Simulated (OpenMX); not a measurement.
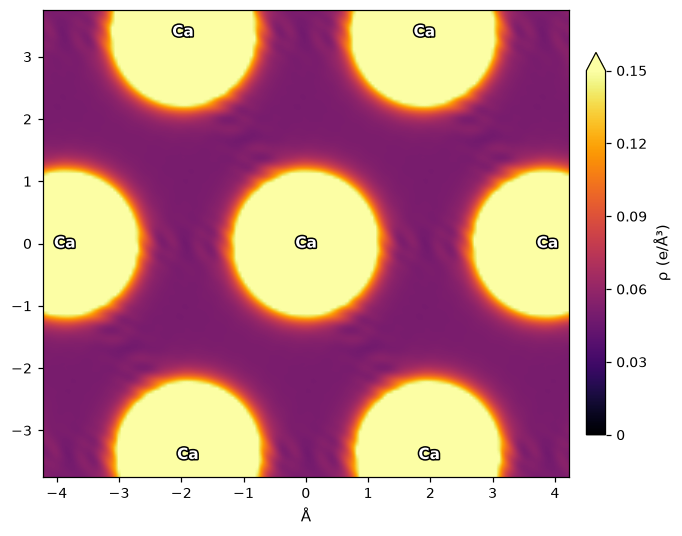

The picture shows: Ca. Valence pseudo-density on the (001) plane of the conventional cell.

Space group P-1; changed on purpose from its base cell (cell strained at random at fixed volume).

All numbers below come from Kohn-Sham DFT of a periodic cell, PBE, OpenMX 2013 PBE set in OpenMX 3.8.5.

Question: What do the fields say about this system?

Answer:
- The plane passes through Ca nuclei.
- Ca–Ca (3.89 Å): ρ at the midpoint is about 0.05 e/Å³.
- Ca–Ca (3.93 Å): ρ is about 0.05 e/Å³ halfway.
- Between the atoms the lowest density in this plane is 0.05 e/Å³.

Time and hardware: the PBE single point behind this took 65 s of wall time on one thread of Intel Xeon Platinum 8259CL (Skylake/Cascade Lake). Launch command: `openmx Ca.dat -nt 1 > Ca.std`. The host was shared with other jobs.
